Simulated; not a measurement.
# Second-order optical response of ZnCl2 (model structure)

Aim: the second-order susceptibility of ZnCl2 (model structure), which has no centre of inversion. The structure is a model built here, which may or may not match a known phase.

Program: an electronic-structure code. Level of theory: DFT, PBE, plane-wave PAW, default files, scalar-relativistic, independent-particle optical response without local fields. Results are calculated unless marked as measured.

**1. The structure**

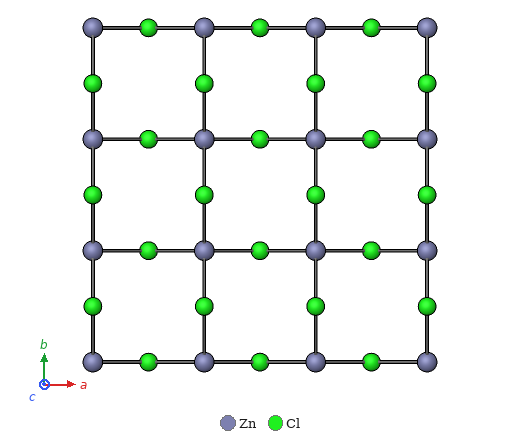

The cell as given, from above (zinc blue, chlorine green). 3×3×1 cells are drawn. Some periodic images of atoms are drawn too.

The cell holds 3 atoms: 1 Zn and 2 Cl. Its edges and angles: a = 3.845 Å, b = 3.845 Å, c = 29.223 Å, α = 90.0°, β = 90.0°, γ = 90.0°. All Cd replaced by Zn in a single layer of CdCl2. Vacuum lies along c. The height across the vacuum is the one that the program set for its solve, not the one typed.

**2. Relaxation**

The structure was built or cut out here, so it is relaxed before any spectrum is computed.

This step: DFT, PBE, plane-wave PAW, default files, scalar-relativistic, relaxation.

File input.yaml:

```yaml
crystal:
  lattice:
    - [3.84510414, 0.0, 0.0]
    - [0.0, 3.84510414, 0.0]
    - [0.0, 0.0, 18.87485745]
  atoms:
    - { symbol: Zn, position: [0.0, 0.0, 0.5] }
    - { symbol: Cl, position: [0.5, 0.0, 0.42817726] }
    - { symbol: Cl, position: [0.0, 0.5, 0.57182274] }
  periodic: [true, true, false]
kpoints:
  mp_grid: { grid: [7, 7, 1] }
scf:
  occupations: { method: fermi_dirac, width: 0.05 }
hamiltonian:
  xc: pbe
  pseudopotentials: { kind: paw }
output:
  forces: true
  stress: true
relax:
  f_tol: 0.02
  max_steps: 50
  cell: {}
```

Command:

```console
$ dft run input.yaml --threads 4 --pin off --max-ram 8192MiB --backend cpu --events-out ev --progress --plain --runs-dir out
```

Numbers of over 12 decimals in the logs are rounded to 6 here.

Output:

```text
[...]
--- Relaxed structure (4 steps of the walk, 4 accepted, 1 SCFs on fresh bases) ---
  F+E_penalty+E_count = -5481.47840663 eV   max|allowed force component| = 1.542e-2 eV/Å   (the final SCF, on the basis selected at the relaxed cell)
  cell:  # Å, volume = 406.8190 Å³
    - [3.731138, 0, 0]
    - [0, 3.731138, 0]
    - [0, 0, 29.222576]
  atoms:
    - { symbol: Zn, position: [0, 0, 0.322950] }
    - { symbol: Cl, position: [0.5, 0, 0.276635] }
    - { symbol: Cl, position: [0, 0.5, 0.369265] }
[key lines of the parts left out:]
SCF converged after 7 iterations
Free energy (F): -5481.478407 eV
Fermi energy:    -5.626171 eV
P = ½ c Tr σ = -0.0145 N/m
```

Elapsed: 5.1 s, on 4 threads of Intel Xeon 6975P-C (Granite Rapids), shared host; peak memory 0.66 GiB.

With the open boundary the program solves in a cell lengthened to 29.2 Å along the normal; volumes below are of that cell.

Relaxation path:

| step | energy less that of the first step (eV) | largest force component (eV/Å) | volume (Å³) |
| --- | --- | --- | --- |
| 1 | 0.0000 | 0.3199 | 432.05 |
| 2 | -0.0249 | 0.1203 | 425.43 |
| 3 | -0.0374 | 0.0764 | 413.29 |
| 4 | -0.0405 | 0.0151 | 406.82 |
| 5* | -0.0395 | 0.0154 | 406.82 |

Relaxation steps marked * repeat the geometry before them on a plane-wave basis chosen anew for their cell, so energy and pressure can jump there.

Forces are held to the 8 operations that the run works with; a distortion that breaks them can't arise in this run.

| cell as run | before | after | change |
| --- | --- | --- | --- |
| a (Å) | 3.845 | 3.731 | -3.0 % |
| b (Å) | 3.845 | 3.731 | -3.0 % |

The relaxed structure:

```
Zn Cl
1.0
     3.73114    0.00000    0.00000
     0.00000    3.73114    0.00000
     0.00000    0.00000   29.22258
Zn Cl
1 2
Direct
  0.00000 0.00000 0.32295
  0.50000 0.00000 0.27664
  0.00000 0.50000 0.36926
```

The relaxation ends with a largest force component of 0.015 eV/Å.

**3. Ground state and bands**

The self-consistent density comes first; it also tells whether there is a gap, which decides the occupations and the need for a Drude term.

This step: DFT, PBE, plane-wave PAW, default files, scalar-relativistic, ground state.

File input.yaml:

```yaml
crystal:
  lattice:
    - [3.7311383415, 0.0, 0.0]
    - [0.0, 3.7311383415, 0.0]
    - [0.0, 0.0, 17.71]
  atoms:
    - { symbol: Zn, position: [0.0, 0.0, 0.5] }
    - { symbol: Cl, position: [0.5, 0.0, 0.4235775731] }
    - { symbol: Cl, position: [0.0, 0.5, 0.5764224269] }
kpoints:
  mp_grid: { grid: [7, 7, 1] }
  band_path:
    path: [[0.5, 0.5, 0.0], [0.0, 0.0, 0.0], [0.0, 0.5, 0.0], [0.5, 0.5, 0.0]]
    npoints: 20
scf:
  occupations: { method: fermi_dirac, width: 0.05 }
  n_extra_bands: 7
hamiltonian:
  xc: pbe
  pseudopotentials: { kind: paw }
output:
  forces: true
  stress: true
  populations: true
  write_bands: true
  write_density: true
  write_potential: true
  elf: true
  volumetric_format: npy
```

Output:

```text
[...]
Crystal: 3 atoms, lattice volume = 246.548 Å³
Basis set: ecut = 420 eV, 4819 PW (Γ), exchange–correlation on 50×50×240 points (8 copies of the dense FFT grid, shifted against one another)
Bands: 20, of which v1, the nominal top of the filled ones, is band 13 counted from 1 (12 counted from 0)
[...]
k-points: 10 of 49
[...]
SCF 1 converged in 6 iterations: F = -5481.478412 eV  dr2 = 6.85e-8
[...]
SCF converged after 6 iterations
Free energy (F): -5481.478412 eV
[...]
Fermi energy:    -2.808997 eV
[...]
```

Run time: 2 s. Hardware: 4 threads; peak memory 0.57 GiB.

This step gave:

```
free energy                  : -5481.4784 eV
Fermi energy                 : -2.809 eV
gap by band count            : 4.250 eV
electrons                    : 26
symmetry operations          : 8
gap on the k-mesh            : 4.250 eV
gap on the path              : 4.250 eV
least direct gap on the path : 4.250 eV
```

There is a gap, 4.25 eV on the path. The cell is left with forces up to 0.02 eV/Å after its relaxation.

**4. Spectrum**

The spectrum is a sum over vertical transitions between filled and empty bands at the fixed density, so many empty bands are needed.

This step: DFT, PBE, plane-wave PAW, default files, scalar-relativistic, independent-particle optical response without local fields.

input.yaml, the sections that differ from step 3:

```yaml
kpoints:
  mp_grid: { grid: [7, 7, 1] }
scf:
  occupations: { method: fixed }
output:
  optics:
    e_range: [0, 20]
    de: 0.05
    sigma: 0.15
    nscf_kmesh: { grid: [14, 14, 1] }
    bands: { spectra_wanted_up_to: 20 }
# crystal, hamiltonian: as in step 3
```

Output:

```text
[...]
Crystal: 3 atoms, lattice volume = 246.548 Å³
Basis set: ecut = 420 eV, 4819 PW (Γ)
Bands: 17, of which v1, the nominal top of the filled ones, is band 13 counted from 1 (12 counted from 0)
Symmetry: 8 space group operations
[...]
k-points: 10 of 49
[...]
SCF iter   1: F=—  HF=-5481.477787 eV  |F-HF|=—  |Δ(HF+E_count)|=         —  Δρ=3.94e-4  dr2=7.12e-4  ethr=1.77e-3  ⟨swp⟩=5.7  Hψ=899  notcnv=0  defer=19
[...]
SCF iter   9: F=-5481.478434 eV  HF=-5481.478434 eV  |F-HF|=8.19e-12  |Δ(HF+E_count)|=  3.09e-11  Δρ=5.04e-8  dr2=4.96e-12  ethr=1.00e-12  ⟨swp⟩=8.0  Hψ=910  notcnv=0
SCF 1 converged in 9 iterations: F = -5481.478434 eV  dr2 = 4.96e-12
[...]
NSCF: frozen V_eff on 36 k-points
[...]
output.optics: what the bands over the 78 summed would add to eps1, eps2 and the energy-loss function is held between a lower and an upper bound (6 Lanczos steps). eps1, eps2 and their loss function (loss_summed_bands) are given on every row as the summed bands alone make them. Along an axis, on a row where the two bounds hold the loss function to about 1 % of the greater of itself and 0.5 % of |1/eps|, its cell (loss_completed) is given, with the completed eps1 and eps2 that it is formed of (a cell that is left empty reads nan in the table and null in the record). The two bounds hold it so along every axis on all 401 rows up to 20.000 eV. [rest of the remark cut]
SCF converged after 9 iterations
Free energy (F): -5481.478434 eV
[...]
Internal energy: -5481.478434 eV  (E = F + TS)
E sigma→0 (E₀):  -5481.478434 eV
Fermi energy:    -4.997071 eV
[...]
--- Band table (eV; the first three rows and the last of 10) ---
  k-point 0: bands = [... 9 lower, -6.1962, -5.4645, -4.9979, -4.9979, -0.7474, 1.0797, 2.5128, 2.5850]
  k-point 1: bands = [... 9 lower, -6.1241, -5.4861, -5.2295, -4.9971, -0.3885, 1.5589, 2.6552, 2.7462]
  k-point 2: bands = [... 9 lower, -5.9530, -5.7719, -5.4382, -5.0027, 0.0952, 2.4992, 2.9820, 3.2942]
  k-point 9: bands = [... 9 lower, -6.4923, -6.3392, -6.1165, -5.8105, 1.3555, 2.0918, 2.1522, 4.8546]
```

Elapsed: 15 s, on 4 threads; peak memory 1.1 GiB.

The column dr2 measures how far the density is from self-consistency, as an energy; F and HF (Harris–Foulkes) agree once it is small.

This step gave:

```
static polarisability along x                         : 1.058 Å
onset (0.5 % absorbance, or the direct gap if higher) : 4.251 eV
strongest absorbance peak                             : 10.66 eV
peak absorbance                                       : 15.58 %
least direct gap on the mesh                          : 4.251 eV
bands summed                                          : 78
spectra valid up to                                   : 26.52 eV
program's estimate of the k-sum error in Im epsilon   : 0.04 %
electrons in the f-sum                                : 14.40
```

The absorbance of the free sheet, E ∥ x or y has structure finer than the step of the table below, so its rows give means over 1 eV, whole bins alone (the curve runs from 0 to 20 eV). Peaks (eV: height): 6.1: 8.44, 8.5: 11.9, 9.6: 11.6, 10.7: 15.6, 13.2: 8.41.

The absorbance of the free sheet, E ∥ x or y by photon energy; means over each step:

| photon energy (eV) | absorbance of the free sheet, E ∥ x or y (%) |
| --- | --- |
| 3 | 0 |
| 4 | 0.350 |
| 5 | 1.50 |
| 6 | 4.84 |
| 7 | 3.72 |
| 8 | 8.61 |
| 9 | 8.82 |
| 10 | 10.4 |
| 11 | 12.9 |
| 12 | 6.94 |
| 13 | 7.65 |
| 14 | 5.32 |
| 15 | 4.17 |
| 16 | 3.84 |
| 17 | 3.83 |
| 18 | 3.75 |
| 19 | 3.18 |

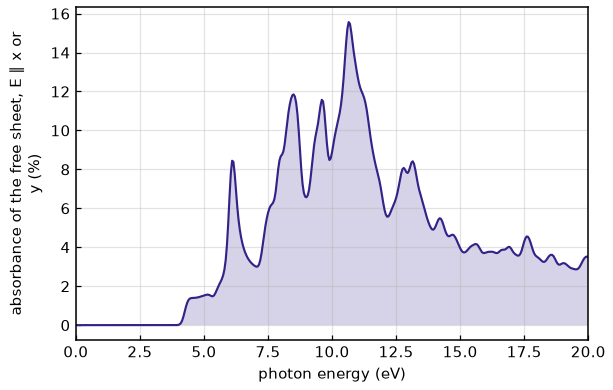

Absorbance of the free sheet, E ∥ x or y, plotted against photon energy.

**5. Second-order susceptibility**

Perturbation theory gives the static χ(2) as a third derivative of the energy, with local fields and without empty bands; it vanishes with a centre of inversion.

This step: DFT, PBE, plane-wave PAW, default files, scalar-relativistic, static second-order response by perturbation theory.

input.yaml, the sections that differ from step 4:

```yaml
crystal:
  lattice:
    - [3.7311383415, 0.0, 0.0]
    - [0.0, 3.7311383415, 0.0]
    - [0.0, 0.0, 17.71]
  atoms:
    - { symbol: Zn, position: [0.0, 0.0, 0.5] }
    - { symbol: Cl, position: [0.5, 0.0, 0.4235775731] }
    - { symbol: Cl, position: [0.0, 0.5, 0.5764224269] }
  periodic: [true, true, false]
dielectric:
  raman: true
# kpoints, scf, hamiltonian: as in step 4
# output: removed
```

Output:

```text
[...]
Crystal: 3 atoms, lattice volume = 406.696 Å³
Basis set: ecut = 420 eV, 7961 PW (Γ), exchange–correlation on 50×50×400 points (8 copies of the dense FFT grid, shifted against one another)
Bands: 17, of which v1, the nominal top of the filled ones, is band 13 counted from 1 (12 counted from 0)
[...]
k-points: 25 of 49 (irreducible under 1 space group operation, time reversal used)
[...]
SCF 1 converged in 8 iterations: F = -5481.478410 eV  dr2 = 4.54e-11
[...]
DFPT response loops at Γ: preconditioner auto → none (the input reference at scf.mixing.eps_inf says where Resta's filter doesn't serve); β = 0.50; Broyden in place of MSR1
[...]
Bands: 14, of which v1, the nominal top of the filled ones, is band 13 counted from 1 (12 counted from 0)
k-points: 16 of 64 (irreducible under 4 space group operations)
[...]
SCF 1 converged in 6 iterations: F = -5481.475148 eV  dr2 = 2.28e-11
[...]
SCF converged after 8 iterations
Free energy (F): -5481.478410 eV
[...]
Fermi energy:    -7.814135 eV
[...]
ε∞ (high-frequency dielectric tensor):
[...]
α∞ (the layer's polarisability for a field applied outside it; Å, Gaussian; ε∞ is over the cell's 29.214 Å):
[...]
solved inside a basis spanned on kpoints, on 8×8×1 k-points: ε∞ is read to err by 1.8e-3, Z* by 1.3e-2 e (field_mesh: kpoints solves on kpoints); Z* is corrected for what the basis lacks
[...]
```

It took 92 s on 4 threads; peak memory 2 GiB.

Read-outs, printed or worked out from the files:

```
largest chi(2) component at low energy : 0.7299 nm pm/V
```

Static second-order susceptibility; symmetry ties some of these components together, cell value times cell height. Chi2, by row:

| component | χ(2) (nm·pm/V) |
| --- | --- |
| xxz | -0.73 |
| yyz | 0.73 |

**6. What came out**

* gap on the path: 4.25 eV
* least direct gap on the path: 4.25 eV
* static polarisability along x: 1.06 Å
* onset (0.5 % absorbance, or the direct gap if higher): 4.25 eV
* strongest absorbance peak: 10.7 eV
* peak absorbance: 15.6 %
* largest chi(2) component at low energy (second-order susceptibility): 0.730 nm pm/V

In words: The largest component at low energy is 0.730 nm pm/V. In the base spectrum excitons and phonon-assisted transitions are missing, and so are local fields; PBE gaps are as a rule too small, which pulls the onset down and the polarisability up. In the base run ε includes the program's bounded estimate of what the bands above those summed add. In the base run the cell is 17.7 Å high, and the in-plane polarisability is (ε − 1) times that height over 4π; a run in another cell uses its own height.

[Logs are printed without paths, hosts, clocks, repeated set-up lines and the standing remarks that a program may print on its own settings, such as how far it seeks lower states.]

[Hosts, paths, dates, database ids (printed as entryN), source tags and the programs' standing remarks are cut or masked in the printed files.]
